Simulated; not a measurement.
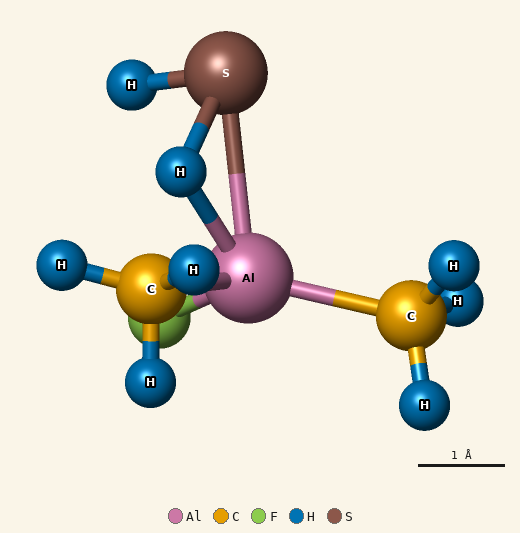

The input geometry (ball-and-stick view, seen at a tilt). Sticks mark near contacts.

Geometry relaxation, with input and output: C2H8AlFS

- system: C2H8AlFS
- method: RKS PBE0-D4/def2-SVP

The input holds or restrains some coordinates. Figures and captions count atoms from 1; the log counts them from 0 in places.

Log
```
Functional definition: PBE0
  name "PBE0"
  cite "Adamo & Barone, J. Chem. Phys. 110, 6158 (1999) doi:10.1063/1.478522"
  cite "Perdew, Burke & Ernzerhof, Phys. Rev. Lett. 77, 3865 (1996) doi:10.1103/PhysRevLett.77.3865"
  parent pbe
  parameter a = 0.25
  parameter kappa = 0.804
  parameter beta = 0.06672455060314922
  exchange = (1 - a)*pbe_x(kappa = kappa, mu = beta*pi^2/3) + a*exact_x
  correlation = pbe_c(beta = beta)
1242 factors; integrals over basis functions are off by at most 3.7e-4 eV
mean field evaluation 1: about -22324.5912 eV, gradient 6.6e1 eV
mean field evaluation 2: about -22318.6325 eV, gradient 8.2e1 eV
mean field evaluation 4: about -22334.3699 eV, gradient 3.0e0 eV
mean field evaluation 8: about -22334.4082 eV, gradient 2.7e-2 eV
mean field -22334.40824763 eV, -820.7743642947 hartree, gradient 3.2e-5 eV, S^2 0.000000; 0 other end points of the search recorded, 0 dependent functions left out
the calculation of the forces begins
reference -22334.40827921 eV, -820.7743654554 hartree; 29, 29 occupied and 89, 89 virtual orbitals, 1242 factors
relax step   1: F+E_penalty+E_count = -22334.63953074 eV  Δ(F+E_penalty+E_count) = +0.000e0 eV  max|allowed force component| = 8.515e-1 eV/Å  Δτ_max = 0.0000 Å  (25 SCF iters, accepted)
  distance Al 0 - S 5 held at 2.420044 Å   reaction = -3.1655e-2 eV/Å
  distance C 1 - H 4 held at 1.637028 Å   reaction = +4.8673e-1 eV/Å
  distance Al 0 - C 1 held at 2.121410 Å   reaction = +1.4251e-1 eV/Å
  distance H 4 - S 5 held at 1.616197 Å   reaction = +4.8139e-1 eV/Å
these checks for a lower state are left out or cut short: starts, cluster_reference, orbital_swaps, neighbouring_geometries, increment
1242 factors; integrals over basis functions are off by at most 3.8e-4 eV
mean field evaluation 16: about -22334.3943 eV, gradient 6.2e0 eV
mean field -22334.49997203 eV, -820.7777351043 hartree, gradient 1.4e-5 eV, S^2 0.000000; 0 other end points of the search recorded, 0 dependent functions left out
the calculation of the forces begins
reference -22334.50000344 eV, -820.7777362584 hartree; 29, 29 occupied and 89, 89 virtual orbitals, 1242 factors
relax step   2: F+E_penalty+E_count = -22334.73174315 eV  Δ(F+E_penalty+E_count) = -9.221e-2 eV  max|allowed force component| = 2.663e-1 eV/Å  Δτ_max = 0.1231 Å  (27 SCF iters, accepted)
  distance Al 0 - S 5 held at 2.420044 Å   reaction = -3.7260e-2 eV/Å
  distance C 1 - H 4 held at 1.637028 Å   reaction = +4.1157e-1 eV/Å
  distance Al 0 - C 1 held at 2.121410 Å   reaction = +3.8427e-1 eV/Å
  distance H 4 - S 5 held at 1.616197 Å   reaction = +4.3649e-1 eV/Å
these checks for a lower state are left out or cut short: starts, cluster_reference, orbital_swaps, neighbouring_geometries, increment
1242 factors; integrals over basis functions are off by at most 3.9e-4 eV
mean field -22334.50888611 eV, -820.7780626908 hartree, gradient 1.2e-5 eV, S^2 0.000000; 0 other end points of the search recorded, 0 dependent functions left out
the calculation of the forces begins
reference -22334.50891744 eV, -820.7780638419 hartree; 29, 29 occupied and 89, 89 virtual orbitals, 1242 factors
relax step   3: F+E_penalty+E_count = -22334.74108571 eV  Δ(F+E_penalty+E_count) = -9.343e-3 eV  max|allowed force component| = 8.216e-2 eV/Å  Δτ_max = 0.0945 Å  (29 SCF iters, accepted)
  distance Al 0 - S 5 held at 2.420044 Å   reaction = +6.2786e-2 eV/Å
  distance C 1 - H 4 held at 1.637028 Å   reaction = +3.5982e-1 eV/Å
  distance Al 0 - C 1 held at 2.121410 Å   reaction = +3.6115e-1 eV/Å
  distance H 4 - S 5 held at 1.616197 Å   reaction = +4.3743e-1 eV/Å
these checks for a lower state are left out or cut short: starts, cluster_reference, orbital_swaps, neighbouring_geometries, increment
1242 factors; integrals over basis functions are off by at most 3.9e-4 eV
mean field evaluation 32: about -22334.5112 eV, gradient 9.6e-2 eV
mean field -22334.51120103 eV, -820.7781477623 hartree, gradient 8.6e-6 eV, S^2 0.000000; 0 other end points of the search recorded, 0 dependent functions left out
the calculation of the forces begins
reference -22334.51123238 eV, -820.7781489144 hartree; 29, 29 occupied and 89, 89 virtual orbitals, 1242 factors
relax step   4: F+E_penalty+E_count = -22334.74322670 eV  Δ(F+E_penalty+E_count) = -2.141e-3 eV  max|allowed force component| = 3.727e-2 eV/Å  Δτ_max = 0.0332 Å  (28 SCF iters, accepted)
```

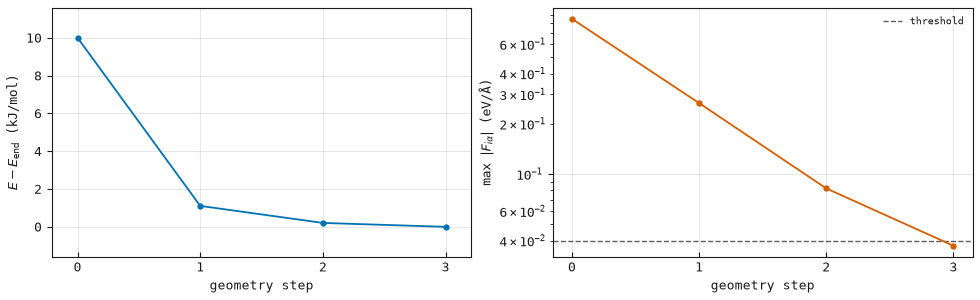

Progress of the restrained relaxation, step by step (the first geometry is step 0 here and step 1 in the log).

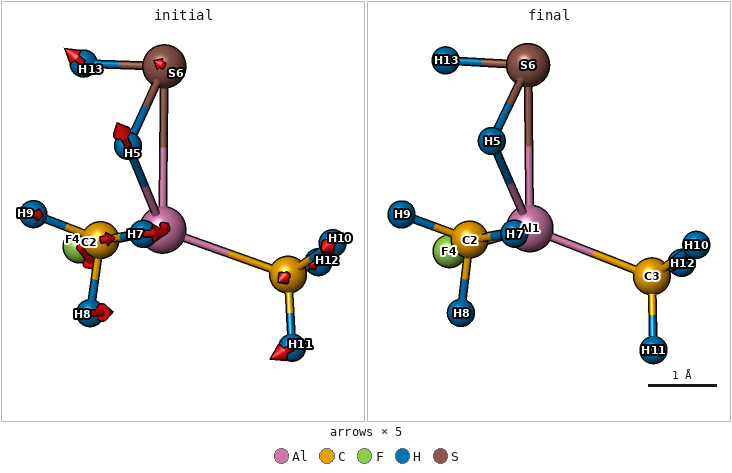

Before (left) and after (right) the restrained relaxation, at one scale (ball-and-stick view, seen at a tilt). The red arrows give the displacements, magnified 5 times. After 3 geometry steps the energy has fallen by 10.0 kJ/mol. The largest force component left free by the constraints goes from 0.85 to 0.037 eV/Å. F4 moves most after the best rigid fit: 0.12 Å. By element the largest moves are F 0.12 Å, H 0.11 Å, C 0.05 Å, S 0.04 Å, Al 0.04 Å. Among the contacts that change: Al1–H5 1.766 → 1.878 Å, Al1–C3 1.972 → 1.938 Å, S6–H13 1.330 → 1.354 Å, Al1–F4 1.659 → 1.680 Å. Among the angles that change: Al1–S6–H5 46.8° → 50.8°, Al1–H5–S6 91.3° → 87.3°, F4–Al1–H5 108.4° → 112.1°. (Atoms are counted from 1 in the order of the input.)

```
  distance Al 0 - S 5 held at 2.420044 Å   reaction = +4.1257e-2 eV/Å
  distance C 1 - H 4 held at 1.637028 Å   reaction = +3.7607e-1 eV/Å
  distance Al 0 - C 1 held at 2.121410 Å   reaction = +3.6766e-1 eV/Å
  distance H 4 - S 5 held at 1.616197 Å   reaction = +4.4842e-1 eV/Å
1242 factors; integrals over basis functions are off by at most 3.9e-4 eV
mean field -22334.51120103 eV, -820.7781477623 hartree, gradient 8.6e-6 eV, S^2 0.000000; 1 other end points of the search recorded, 0 dependent functions left out
the calculation of the forces begins
reference -22334.51123238 eV, -820.7781489144 hartree; 29, 29 occupied and 89, 89 virtual orbitals, 1242 factors
Total energy: -22334.74325805 eV, -820.7866757005 hartree
Atom 0 at    -0.620493    -0.146555     0.005516 Å, force     0.304040     0.050064     0.191759 eV/Å
Atom 1 at     1.144219    -0.145514     1.182872 Å, force    -0.484195     0.314050    -0.308684 eV/Å
Atom 2 at    -0.382739    -0.891292    -1.768244 Å, force     0.004163     0.017224     0.012937 eV/Å
Atom 3 at    -1.901986    -0.549783     1.013789 Å, force     0.004344    -0.008220    -0.008245 eV/Å
Atom 4 at     0.422969     1.246434     0.711553 Å, force    -0.122412    -0.037314    -0.090088 eV/Å
Atom 5 at    -0.595202     2.273305    -0.010219 Å, force     0.263078    -0.317041     0.237795 eV/Å
Atom 6 at     2.102436    -0.003483     0.661515 Å, force    -0.001675    -0.008852     0.001530 eV/Å
Atom 7 at     1.000870    -1.238665     1.310432 Å, force     0.011510     0.017176     0.003060 eV/Å
Atom 8 at     1.212096     0.262136     2.203162 Å, force     0.005766    -0.005812    -0.010623 eV/Å
Atom 9 at     0.429481    -0.382653    -2.313444 Å, force    -0.007969    -0.017902    -0.004453 eV/Å
Atom 10 at    -0.137743    -1.965651    -1.733358 Å, force    -0.005936     0.006596     0.005745 eV/Å
Atom 11 at    -1.304100    -0.778323    -2.362622 Å, force     0.009271    -0.005426    -0.000217 eV/Å
Atom 12 at    -1.369907     2.320143     1.099048 Å, force     0.020015    -0.004544    -0.030515 eV/Å
Dipole moment:     0.345996     0.125830     0.041005 e Å
```

Trajectory as extended XYZ (Å, eV, eV/Å), 4 frames, from step=1 to step=4
```
13
Properties=species:S:1:pos:R:3:forces:R:3 step=1 energy=-22334.63953
Al   -0.5968   -0.1654    0.0266    0.3854  -0.1689  -0.7696
C     1.1491   -0.1517    1.2316   -0.4891   0.3100  -0.5115
C    -0.4085   -0.8692   -1.8055   -0.0285   0.0197   0.6256
F    -1.8408   -0.4718    1.0804   -0.5033  -0.2644   0.3015
H     0.3630    1.1699    0.6701    0.4195   0.4542   0.2629
S    -0.5999    2.2536   -0.0444    0.6140  -0.4185  -0.2720
H     2.1114   -0.0042    0.7400    0.2558   0.1014  -0.2804
H     1.0574   -1.2363    1.3905   -0.1612  -0.3110  -0.0256
H     1.2236    0.2680    2.2377   -0.1906   0.2213   0.2132
H     0.3875   -0.3616   -2.3560    0.2704   0.2121  -0.0861
H    -0.1581   -1.9336   -1.8067    0.1014  -0.3353   0.0496
H    -1.3183   -0.7691   -2.4048   -0.3074   0.1332   0.0022
H    -1.3697    2.2715    1.0405   -0.3666   0.0461   0.4903
13
Properties=species:S:1:pos:R:3:forces:R:3 step=2 energy=-22334.73174
Al   -0.6291   -0.1479    0.0095    0.4975  -0.1450  -0.0530
C     1.1375   -0.1557    1.1840   -0.5283   0.3296  -0.2954
C    -0.3851   -0.8904   -1.7759   -0.0552   0.0983   0.1733
F    -1.8641   -0.5882    1.0481   -0.1939  -0.0072   0.0625
H     0.4017    1.2267    0.7071    0.0530  -0.0171  -0.0901
S    -0.5895    2.2715   -0.0263    0.3024  -0.3463   0.1098
H     2.1061   -0.0118    0.6861    0.0157   0.0271  -0.0521
H     1.0024   -1.2489    1.3268   -0.0329   0.0805  -0.0127
H     1.1765    0.2729    2.1950    0.0478  -0.0180   0.0866
H     0.4050   -0.3528   -2.3219    0.0362   0.0270  -0.0435
H    -0.1095   -1.9565   -1.7634   -0.0012  -0.0220   0.0645
H    -1.3140   -0.7962   -2.3579   -0.0463   0.0071  -0.0578
H    -1.3378    2.3775    1.0888   -0.0949  -0.0140   0.1081
13
Properties=species:S:1:pos:R:3:forces:R:3 step=3 energy=-22334.74109
Al   -0.6175   -0.1508    0.0119    0.3001   0.0909   0.1425
C     1.1494   -0.1466    1.1860   -0.4975   0.3039  -0.3048
C    -0.3845   -0.8881   -1.7667    0.0103  -0.0099   0.0334
F    -1.9080   -0.5360    1.0168    0.0341  -0.0185  -0.0092
H     0.4348    1.2454    0.7047   -0.1780  -0.0277  -0.0535
S    -0.5896    2.2689   -0.0130    0.2266  -0.3106   0.2585
H     2.1078   -0.0052    0.6637   -0.0165  -0.0324   0.0141
H     0.9995   -1.2398    1.3128    0.0465   0.0384   0.0087
H     1.2164    0.2635    2.2062    0.0017  -0.0235  -0.0357
H     0.4268   -0.3747   -2.3101   -0.0236  -0.0304   0.0063
H    -0.1387   -1.9630   -1.7373   -0.0102   0.0245  -0.0107
H    -1.3081   -0.7713   -2.3577    0.0243  -0.0090   0.0089
H    -1.3883    2.2979    1.0826    0.0822   0.0042  -0.0585
13
Properties=species:S:1:pos:R:3:forces:R:3 step=4 energy=-22334.74323
Al   -0.6205   -0.1466    0.0055    0.3040   0.0501   0.1918
C     1.1442   -0.1455    1.1829   -0.4842   0.3140  -0.3087
C    -0.3827   -0.8913   -1.7682    0.0042   0.0172   0.0129
F    -1.9020   -0.5498    1.0138    0.0043  -0.0082  -0.0082
H     0.4230    1.2464    0.7116   -0.1224  -0.0373  -0.0901
S    -0.5952    2.2733   -0.0102    0.2631  -0.3170   0.2378
H     2.1024   -0.0035    0.6615   -0.0017  -0.0089   0.0015
H     1.0009   -1.2387    1.3104    0.0115   0.0172   0.0031
H     1.2121    0.2621    2.2032    0.0058  -0.0058  -0.0106
H     0.4295   -0.3827   -2.3134   -0.0080  -0.0179  -0.0045
H    -0.1377   -1.9657   -1.7334   -0.0059   0.0066   0.0057
H    -1.3041   -0.7783   -2.3626    0.0093  -0.0054  -0.0002
H    -1.3699    2.3201    1.0990    0.0200  -0.0045  -0.0305
```

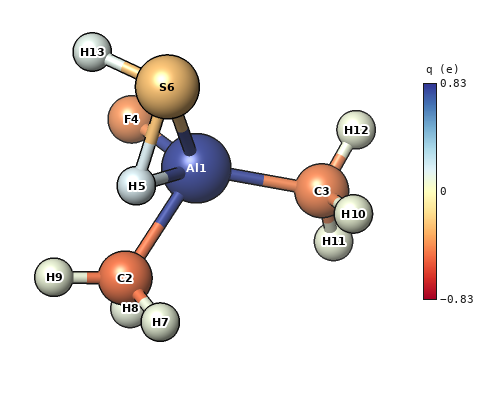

Mulliken charges, as the colour of each atom (ball-and-stick view, seen at a tilt; atoms are numbered from 1 in the order of the input). By element: Al +0.79, C −0.48 to −0.44, F −0.41, H +0.07 to +0.17 and S −0.25 e.

This output came from the following input.

Input file
```yaml
crystal:
  periodic: [false, false, false]
  atoms:
    - {symbol: Al, position_ang: [-0.596800, -0.165400, 0.026600]}
    - {symbol: C, position_ang: [1.149100, -0.151700, 1.231600]}
    - {symbol: C, position_ang: [-0.408500, -0.869200, -1.805500]}
    - {symbol: F, position_ang: [-1.840800, -0.471800, 1.080400]}
    - {symbol: H, position_ang: [0.363000, 1.169900, 0.670100]}
    - {symbol: S, position_ang: [-0.599900, 2.253600, -0.044400]}
    - {symbol: H, position_ang: [2.111400, -0.004200, 0.740000]}
    - {symbol: H, position_ang: [1.057400, -1.236300, 1.390500]}
    - {symbol: H, position_ang: [1.223600, 0.268000, 2.237700]}
    - {symbol: H, position_ang: [0.387500, -0.361600, -2.356000]}
    - {symbol: H, position_ang: [-0.158100, -1.933600, -1.806700]}
    - {symbol: H, position_ang: [-1.318300, -0.769100, -2.404800]}
    - {symbol: H, position_ang: [-1.369700, 2.271500, 1.040500]}
basis:
  gaussian: {orbitals: def2-SVP}
hamiltonian: {xc: pbe0, dispersion: d4}
relax: {f_tol: 0.04, max_steps: 150, escape_saddle: false, constraints: [{distance: [0, 5]}, {distance: [1, 4]}, {distance: [0, 1]}, {distance: [4, 5]}]}
```

Launch command:
```bash
dft run in.yaml --threads 8 --pin off --events-out ev --progress --plain --max-ram 19148MiB
```

Summary

- outcome: converged under the restraints of the input
- total energy: −22334.7433 eV
- mean-field energy: −22334.5112 eV
- dispersion energy: −0.2320 eV
- SCF solution under orbital rotations: stable
- largest force (length of the vector) at the end, held atoms and coordinates included: 0.654 eV/Å
- dipole moment: 1.78 D
- hardware: 8 threads of Arm Neoverse V2, 23 GiB of memory available, shared host
- wall time: 5.5 s (CPU time 33 s)
- peak memory: 0.29 GiB
